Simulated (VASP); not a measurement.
# BaTiO₃: electron bands

BaTiO₃ in the cubic space group Pm3̄m, with a = 4.006 Å. The plot shows bands taken from a PBE calculation with spin–orbit coupling by VASP (5 × 5 × 5 k-points). Zero is the top of the valence band.

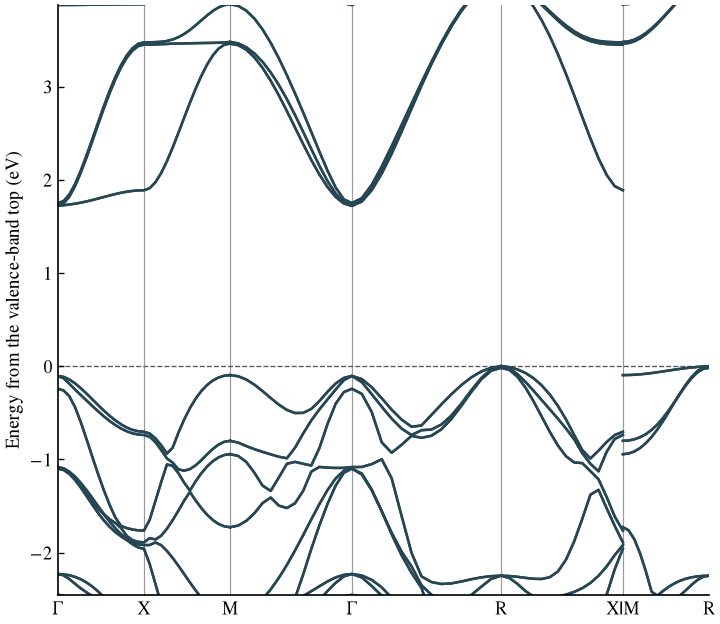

**Where on the path is the highest filled state?** At R.

**Where is the bottom of the conduction band?** At Γ.

**Is the gap on this path direct, and how large is it?** Indirect, 1.72 eV; the smallest vertical gap is 1.82 eV.

PBE as a rule gives too small a gap, so the measured one is probably larger.

Run time: 1.9 min on 8 MPI ranks of AMD EPYC 7R43 (Zen 3), shared host (VASP, SCF and bands, PBE, spin-orbit, BaTiO3, 5 atoms, k-mesh 5×5×5, cutoff 520 eV).
